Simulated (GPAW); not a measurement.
# Band structure of CaO

CaO in the hexagonal space group P6₃/mmc, with a = 3.992 Å and c = 4.785 Å. The plot shows bands computed with LDA in GPAW (a plane-wave cutoff of 600 eV). Dots are the computed points. Zero is the top of the valence band.

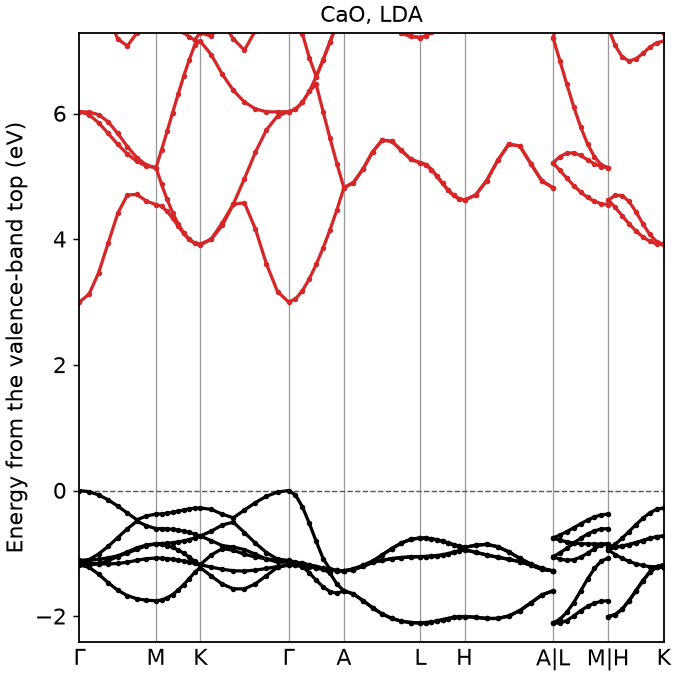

## Exercises

1. Where on the path does the valence band peak?
2. Where does the lowest empty state lie?
3. Is the gap on this path direct, and how large is it?

## Answers

1. At Γ.
2. At Γ.
3. Direct, 3.00 eV.

LDA as a rule gives too small a gap, so the measured one is probably larger. CaO normally takes another structure (Fm3̄m).

Wall times in the study that this comes from, which may hold more runs than are used here (GPAW, LDA, CaO, 4 atoms, cutoff 600 eV), all on 4 MPI ranks of Arm Neoverse V1, shared host:

| run | k-mesh | wall time |
| --- | --- | --- |
| SCF | 6×6×6 | 22 s |
| bands | – | 67 s |

Each time is that of one step. Some steps read the files of earlier runs, which need not all be listed here.
